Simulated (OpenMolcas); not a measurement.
## Multiconfigurational calculation, with input and output: Ni³⁺

- system: Ni³⁺, among 3 point charges of −1.3 e at 2.01 Å, trigonal planar (D3h), whose field is part of the energies.
- method: state-averaged CASSCF, active space 7 electrons in the shell 3d, basis ANO-RCC-VDZP, DKH2 scalar Hamiltonian, spin-orbit coupling by RASSI with atomic mean-field integrals (OpenMolcas)

**Input**
```
&GATEWAY
Coord
1

Ni 0.0 0.0 0.0
Basis=ANO-RCC-VDZP
Group=NoSym
NoMove
AngMom=0.0 0.0 0.0
AMFI
XField
3 Angstrom 0
2.010000 0.000000 0.000000 -1.300000
-1.005000 1.740711 0.000000 -1.300000
-1.005000 -1.740711 0.000000 -1.300000
&SEWARD
&RASSCF
FileOrb=start.orb
Symmetry=1
Spin=4
nActEl=7 0 0
Inactive=9
Ras2=5
CIRoot=10 10 1
SDav=10
CIMx=300
Iter=120 100
PrWF=0.3
OrbListing=Nothing
MaxOrb=0
>>> COPY $Project.JobIph JOB001
&RASSCF
FileOrb=start.orb
Symmetry=1
Spin=2
nActEl=7 0 0
Inactive=9
Ras2=5
CIRoot=40 40 1
SDav=40
CIMx=300
Iter=120 100
PrWF=0.3
OrbListing=Nothing
MaxOrb=0
>>> COPY $Project.JobIph JOB002
&RASSI
NrOfJobIphs=2 10 40
1 2 3 4 5 6 7 8 9 10
1 2 3 4 5 6 7 8 9 10 11 12 13 14 15 16 17 18 19 20 21 22 23 24 25 26 27
28 29 30 31 32 33 34 35 36 37 38 39 40
IphNames
JOB001
JOB002
EJob
SpinOrbit
DIPRint=1.0
SOCoupling=1000.0
Subsets=2
Property=9
'ANGMOM' 1 'ANGMOM' 2 'ANGMOM' 3 'MLTPL  1' 1 'MLTPL  1' 2 'MLTPL  1' 3
'AMFI' 1 'AMFI' 2 'AMFI' 3
SOProperty=3
'ANGMOM' 1 'ANGMOM' 2 'ANGMOM' 3
```

The file start.orb holds starting orbitals from an earlier step. A driver script formed the levels outside the program, from RASSI's spin-orbit matrix and the active-space energies, averaged over the components of each term or state.

Hardware: 1 thread of Arm Neoverse V1, 24 GiB of memory available, shared host.

Run as:
```bash
OMP_NUM_THREADS=1 MOLCAS_MEM=1689 MOLCAS_PROJECT=a pymolcas a.inp > a.log  # once for each step of the input, in one work folder
```

**Log (extracts)**
```
--- SEWARD ---
Basis set label: NI.ANO-RCC...5S4P2D1F.

      Electronic valence basis set:
      ------------------
      Associated Effective Charge  28.000000 au
      Associated Actual Charge     28.000000 au
      Nuclear Model: Point charge

      Shell  nPrim  nBasis  Cartesian Spherical Contaminant
         s      21       5        X
         p      15       4        X
         d      10       2                 X
         f       6       1                 X
                  Relativistic Douglas-Kroll-Hess integrals:
                    - DKH order of Hamiltonian: 2
                    - DKH order of Properties : 0
                  Atomic mean-field integrals
--- RASSCF ---
Wave function specifications:
      -----------------------------

      Number of closed shell electrons          18
      Number of electrons in active shells       7
      Max number of holes in RAS1 space          0
      Max nr of electrons in RAS3 space          0
      Number of inactive orbitals                9
      Number of active orbitals                  5
      Number of secondary orbitals              20
      Spin quantum number                      1.5
      State symmetry                             1
Orbital specifications:
      -----------------------

      Symmetry species                           1
                                                 a
      Frozen orbitals                            0
      Inactive orbitals                          9
      Active orbitals                            5
      RAS1 orbitals                              0
      RAS2 orbitals                              5
      RAS3 orbitals                              0
      Secondary orbitals                        20
      Deleted orbitals                           0
      Number of basis functions                 34
      Number of CSFs                            10
      Number of root(s) required                10
      Iter CI   SX   CI       RASSCF       Energy    max ROT     max BLB   max BLB  Level Ln srch  Step   QN
          iter iter root      energy       change     param      element    value   shift minimum  type update
 Nr of preliminary CI iterations:   1
      Total energies have been shifted. Add                -1000.00 au
        1   1    7    0  -519.60488257    0.00E+00  -1.63E-01*  10  23 1  6.49E-01*  0.00   0.00    SX    NO
        2   1    7    0  -519.91896888   -3.14E-01* -7.99E-02    9  22 1  4.34E-01*  0.00   0.00    SX    NO
        3   1    6    0  -519.95922738   -4.03E-02* -6.34E-02    8  21 1 -2.33E-01*  0.00   0.00    SX    NO
        4   1    7    0  -519.98093225   -2.17E-02* -4.73E-02    9  22 1  1.84E-01*  0.00   0.00    SX    NO
        5   1    6    0  -519.98966109   -8.73E-03* -1.90E-02    8  21 1 -1.39E-01*  0.00   0.56    LS   YES
        6   1    6    0  -520.00445357   -1.48E-02*  2.21E-03   14  27 1  1.06E-02*  0.00   1.10    QN   YES
        7   1    4    0  -520.00457569   -1.22E-04* -5.67E-05    9  22 1  9.13E-04*  0.00   0.98    QN   YES
        8   1    4    0  -520.00457594   -2.50E-07*  8.39E-06    9  22 1  9.99E-05   0.00   1.11    QN   YES
        9   1    3    0  -520.00457595   -4.04E-09  -1.23E-06   12  25 1  1.93E-06   0.00   1.01    QN   YES
      Convergence after  9 iterations
       10   1    3    0  -520.00457595   -6.59E-12  -1.23E-06   12  16 1  2.52E-07   0.00   1.01    QN   YES
      Natural orbitals and occupation numbers for root  1
      sym 1:   1.110350   1.889650   1.000000   1.889650   1.110350
      Natural orbitals and occupation numbers for root  2
      sym 1:   1.240184   1.759816   1.759816   1.240184   1.000000
      Natural orbitals and occupation numbers for root  3
      sym 1:   1.759816   1.240184   1.759816   1.240184   1.000000
::    RASSCF root number  1 Total energy:  -1520.04130390
::    RASSCF root number  2 Total energy:  -1520.03855715
::    RASSCF root number  3 Total energy:  -1520.03855715
::    RASSCF root number  4 Total energy:  -1520.03203989
::    RASSCF root number  5 Total energy:  -1520.03203989
::    RASSCF root number  6 Total energy:  -1520.02821444
::    RASSCF root number  7 Total energy:  -1520.02821307
::    RASSCF root number  8 Total energy:  -1519.94436512
::    RASSCF root number  9 Total energy:  -1519.94436512
::    RASSCF root number 10 Total energy:  -1519.91810373
--- RASSCF ---
Wave function specifications:
      -----------------------------

      Number of closed shell electrons          18
      Number of electrons in active shells       7
      Max number of holes in RAS1 space          0
      Max nr of electrons in RAS3 space          0
      Number of inactive orbitals                9
      Number of active orbitals                  5
      Number of secondary orbitals              20
      Spin quantum number                      0.5
      State symmetry                             1
Orbital specifications:
      -----------------------

      Symmetry species                           1
                                                 a
      Frozen orbitals                            0
      Inactive orbitals                          9
      Active orbitals                            5
      RAS1 orbitals                              0
      RAS2 orbitals                              5
      RAS3 orbitals                              0
      Secondary orbitals                        20
      Deleted orbitals                           0
      Number of basis functions                 34
      Number of CSFs                            40
      Number of root(s) required                40
      Iter CI   SX   CI       RASSCF       Energy    max ROT     max BLB   max BLB  Level Ln srch  Step   QN
          iter iter root      energy       change     param      element    value   shift minimum  type update
 Nr of preliminary CI iterations:   1
      Total energies have been shifted. Add                -1000.00 au
        1   1    6    0  -519.86510893    0.00E+00   6.14E-03   14  27 1 -1.83E-02*  0.00   0.00    SX    NO
        2   1    6    0  -519.86534166   -2.33E-04* -3.68E-03    8  20 1 -1.67E-02*  0.00   0.00    SX    NO
        3   1    6    0  -519.86540017   -5.85E-05* -3.14E-03    9  21 1  1.11E-02*  0.00   0.00    SX    NO
        4   1    6    0  -519.86543524   -3.51E-05* -2.49E-03    9  21 1 -9.24E-03*  0.00   0.00    SX    NO
        5   1    6    0  -519.86545816   -2.29E-05* -1.10E-03    9  21 1  7.37E-03*  0.00   0.55    LS   YES
        6   1    4    0  -519.86549952   -4.14E-05* -7.66E-06   14  27 1 -3.60E-05   0.00   1.01    QN   YES
        7   1    3    0  -519.86549952   -1.39E-09   4.02E-07    9  21 1 -3.37E-06   0.00   1.03    QN   YES
      Convergence after  7 iterations
        8   1    3    0  -519.86549952   -9.78E-12   4.02E-07    8  20 1 -5.07E-07   0.00   1.03    QN   YES
      Natural orbitals and occupation numbers for root  1
      sym 1:   1.194350   1.611191   1.388699   1.611411   1.194349
      Natural orbitals and occupation numbers for root  2
      sym 1:   1.194349   1.611411   1.388699   1.611191   1.194350
      Natural orbitals and occupation numbers for root  3
      sym 1:   1.279924   1.500000   1.440153   1.500000   1.279924
::    RASSCF root number  1 Total energy:  -1519.94195912
::    RASSCF root number  2 Total energy:  -1519.94195912
::    RASSCF root number  3 Total energy:  -1519.93923431
::    RASSCF root number  4 Total energy:  -1519.93921551
::    RASSCF root number  5 Total energy:  -1519.93657046
::    RASSCF root number  6 Total energy:  -1519.93657046
::    RASSCF root number  7 Total energy:  -1519.93472003
::    RASSCF root number  8 Total energy:  -1519.93472003
::    RASSCF root number  9 Total energy:  -1519.93429475
::    RASSCF root number 10 Total energy:  -1519.92137839
::    RASSCF root number 11 Total energy:  -1519.92137839
::    RASSCF root number 12 Total energy:  -1519.91091277
::    RASSCF root number 13 Total energy:  -1519.91091277
::    RASSCF root number 14 Total energy:  -1519.91042220
::    RASSCF root number 15 Total energy:  -1519.91042220
::    RASSCF root number 16 Total energy:  -1519.90931070
::    RASSCF root number 17 Total energy:  -1519.90342046
::    RASSCF root number 18 Total energy:  -1519.90340993
::    RASSCF root number 19 Total energy:  -1519.89861725
::    RASSCF root number 20 Total energy:  -1519.89861725
::    RASSCF root number 21 Total energy:  -1519.89849214
::    RASSCF root number 22 Total energy:  -1519.89550943
::    RASSCF root number 23 Total energy:  -1519.89550943
::    RASSCF root number 24 Total energy:  -1519.89439732
::    RASSCF root number 25 Total energy:  -1519.89016054
::    RASSCF root number 26 Total energy:  -1519.89016054
::    RASSCF root number 27 Total energy:  -1519.88863178
::    RASSCF root number 28 Total energy:  -1519.88863178
::    RASSCF root number 29 Total energy:  -1519.81310286
::    RASSCF root number 30 Total energy:  -1519.81307813
--- RASSI ---
SPIN-FREE ENERGIES:
  (Shifted by EMIN (a.u.) =      -1520.0413039020)

 SF State       Relative EMIN(au)   Rel lowest level(eV)    D:o, cm**(-1)      L_eff

     1             0.0000000000        0.0000000000              0.0000         3.0
     2             0.0027467509        0.0747428991            602.8421         3.0
     3             0.0027467509        0.0747428991            602.8421         3.0
     4             0.0092640090        0.2520865270           2033.2150         3.0
     5             0.0092640090        0.2520865270           2033.2150         3.0
     6             0.0130894649        0.3561824838           2872.8055         3.0
     7             0.0130908272        0.3562195555           2873.1045         3.0
     8             0.0969387828        2.6378386612          21275.6036         1.0
     9             0.0969387828        2.6378386612          21275.6036         1.0
    11             0.0993447848        2.7033093108          21803.6600         4.0
    12             0.0993447848        2.7033093108          21803.6600         4.0
    13             0.1020695937        2.7774551370          22401.6864         4.0
    14             0.1020883931        2.7779666961          22405.8124         4.0
    15             0.1047334460        2.8499422509          22986.3344         4.0
    16             0.1047334460        2.8499422509          22986.3344         4.0
    17             0.1065838702        2.9002948592          23392.4556         4.0
    18             0.1065838702        2.9002948592          23392.4556         4.0
    19             0.1070091470        2.9118672317          23485.7931         4.0
    20             0.1199255073        3.2633393006          26320.6065         5.0
    21             0.1199255073        3.2633393006          26320.6065         5.0
    10             0.1232001697        3.3524474035          27039.3118         1.1
    22             0.1303911338        3.5481235055          28617.5460         1.5
    23             0.1303911338        3.5481235055          28617.5460         1.5
    24             0.1308816983        3.5614724449          28725.2125         5.0
    25             0.1308816983        3.5614724449          28725.2125         5.0
    26             0.1319932023        3.5917180103          28969.1594         1.2
    27             0.1378834465        3.7519997205          30261.9186         5.0
    28             0.1378939696        3.7522860686          30264.2282         5.0
    29             0.1426866553        3.8827016899          31316.1011         4.9
    30             0.1426866553        3.8827016899          31316.1011         4.9
    31             0.1428117625        3.8861060295          31343.5589         2.0
    32             0.1457944759        3.9672697968          31998.1889         4.9
    33             0.1457944759        3.9672697968          31998.1889         4.9
    34             0.1469065853        3.9975318337          32242.2686         4.9
    35             0.1511433612        4.1128203807          33172.1335         2.1
    36             0.1511433612        4.1128203807          33172.1335         2.1
    37             0.1526721259        4.1544201865          33507.6585         1.7
    38             0.1526721259        4.1544201865          33507.6585         1.7
    39             0.2282010406        6.2096666567          50084.3393         3.0
    40             0.2282257734        6.2103396723          50089.7675         3.0
Eigenvalues of complex Hamiltonian:
   -----------------------------------
  (Shifted by EMIN (a.u.) =      -1520.0413039020)

 SO State       Relative EMIN(au)   Rel lowest level(eV)    D:o, cm**(-1)     J-value

     1            -0.0042199407        0.0000000000              0.0000         4.4
     2            -0.0042199407        0.0000000000              0.0000         4.4
     3            -0.0032665328        0.0259435487            209.2488         4.1
     4            -0.0032665328        0.0259435487            209.2488         4.1
     5            -0.0006193141        0.0979780397            790.2462         3.6
     6            -0.0006193141        0.0979780397            790.2462         3.6
     7             0.0032880867        0.2043038326           1647.8215         3.4
     8             0.0032880867        0.2043038326           1647.8215         3.4
     9             0.0033579878        0.2062059396           1663.1631         2.9
    10             0.0033579878        0.2062059396           1663.1631         2.9
    11             0.0044061567        0.2347280676           1893.2095         3.0
    12             0.0044061567        0.2347280676           1893.2095         3.0
    13             0.0070194348        0.3058389862           2466.7578         2.1
    14             0.0070194348        0.3058389862           2466.7578         2.1
    15             0.0073812933        0.3156856594           2546.1766         1.7
    16             0.0073812933        0.3156856594           2546.1766         1.7
    17             0.0080717495        0.3344739278           2697.7142         2.8
    18             0.0080717495        0.3344739278           2697.7142         2.8
    19             0.0110862525        0.4165027335           3359.3211         2.5
    20             0.0110862525        0.4165027335           3359.3211         2.5
    21             0.0121220599        0.4446884907           3586.6546         1.6
    22             0.0121220599        0.4446884907           3586.6546         1.6
    23             0.0136552733        0.4864093519           3923.1560         2.1
    24             0.0136552733        0.4864093519           3923.1560         2.1
    25             0.0158328289        0.5456636588           4401.0742         1.5
    26             0.0158328289        0.5456636588           4401.0742         1.5
    27             0.0188819953        0.6286357028           5070.2889         1.2
    28             0.0188819953        0.6286357028           5070.2889         1.2
    29             0.0949030336        2.6972735395          21754.9782         1.2
    30             0.0949030336        2.6972735395          21754.9782         1.2
    31             0.0955883160        2.7159210217          21905.3803         1.7
    32             0.0955883160        2.7159210217          21905.3803         1.7
    33             0.0964679921        2.7398582276          22098.4469         1.7
    34             0.0964679921        2.7398582276          22098.4469         1.7
    35             0.0969498432        2.7529700665          22204.2010         1.8
    36             0.0969498432        2.7529700665          22204.2010         1.8
    37             0.0978595626        2.7777247907          22403.8613         1.4
    38             0.0978595626        2.7777247907          22403.8613         1.4
    39             0.0980079810        2.7817634617          22436.4354         2.9
    40             0.0980079810        2.7817634617          22436.4354         2.9
    41             0.1004899746        2.8493019470          22981.1700         3.7
Weights of the five most important spin-orbit-free states for each spin-orbit state.

 SO State  Total energy (au)           Spin-free states, spin, and weights
 -------------------------------------------------------------------------------------------------------
    1        -0.004220       1 1.5  0.6407    2 1.5  0.1739    3 1.5  0.1739    4 1.5  0.0044    5 1.5  0.0044
    2        -0.004220       1 1.5  0.6407    2 1.5  0.1739    3 1.5  0.1739    4 1.5  0.0044    5 1.5  0.0044
    3        -0.003267       1 1.5  0.5471    3 1.5  0.2079    2 1.5  0.2079    4 1.5  0.0171    5 1.5  0.0171
    4        -0.003267       1 1.5  0.5471    3 1.5  0.2079    2 1.5  0.2079    4 1.5  0.0171    5 1.5  0.0171
    5        -0.000619       3 1.5  0.4222    2 1.5  0.4222    4 1.5  0.0738    5 1.5  0.0738    6 1.5  0.0028
    6        -0.000619       3 1.5  0.4222    2 1.5  0.4222    4 1.5  0.0738    5 1.5  0.0738    6 1.5  0.0028
    7         0.003288       3 1.5  0.4493    2 1.5  0.4493    1 1.5  0.0443    4 1.5  0.0281    5 1.5  0.0281
    8         0.003288       3 1.5  0.4493    2 1.5  0.4493    1 1.5  0.0443    4 1.5  0.0281    5 1.5  0.0281
    9         0.003358       1 1.5  0.4379    2 1.5  0.2121    3 1.5  0.2121    4 1.5  0.0664    5 1.5  0.0664
   10         0.003358       1 1.5  0.4379    2 1.5  0.2121    3 1.5  0.2121    4 1.5  0.0664    5 1.5  0.0664
   11         0.004406       5 1.5  0.4337    4 1.5  0.4337    6 1.5  0.0647    7 1.5  0.0647   13 0.5  0.0015
   12         0.004406       5 1.5  0.4337    4 1.5  0.4337    6 1.5  0.0647    7 1.5  0.0647   13 0.5  0.0015
```

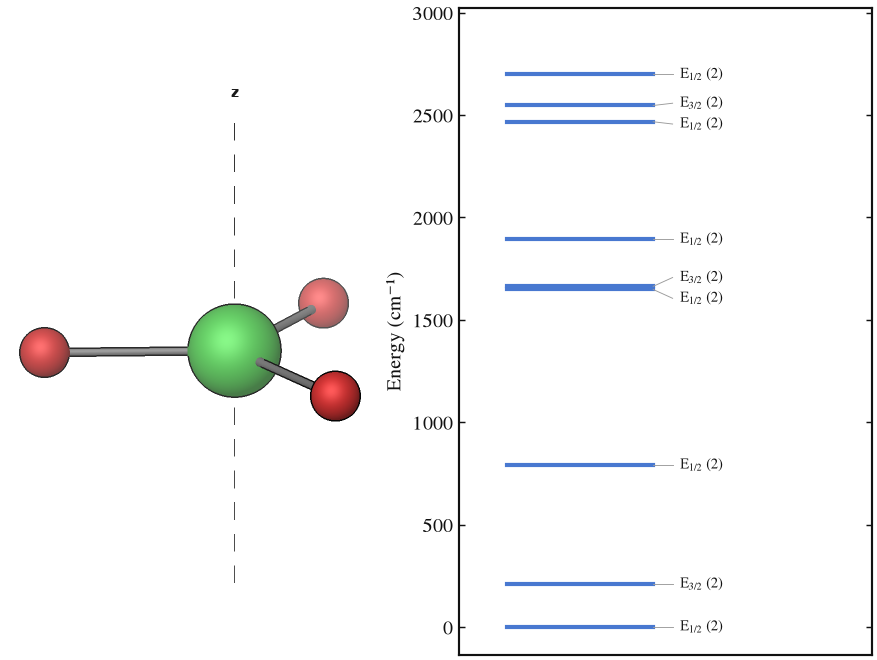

**Figure 1.** Ni³⁺ (3d⁷) among 3 point charges of −1.3 e at 2.01 Å, arranged as: trigonal planar (D3h), with its levels. Labels give the representation in O, Td, D4 or D3 as the site allows (double group for half-integer spin) where it could be assigned and, in brackets, the degeneracy; spin-free states, where drawn, share the zero of the spin-orbit levels. The ground level is E₁/₂, a Kramers doublet, 100 % from states of spin multiplicity 4. Its principal g values are 1.70, 6.58 and 6.58, easy-plane. The next level lies at 209 cm⁻¹ (E₃/₂).

**Key numbers**

| quantity | value |
| --- | --- |
| outcome | converged |
| energy of the lowest spin-free term | −1520.04130 hartree |
| energy of the lowest spin-orbit level | −1520.04552 hartree |
| largest spread among components of a term | 0.3 cm⁻¹ |
| wall time | 11 s |

**Remarks**

Without dynamic correlation the splittings between terms come out too large, often by 20 to 50 %. To bear in mind: point charges lack covalency, field too small at true ligand charges; small active space favours high spin, ground spin may be wrong.
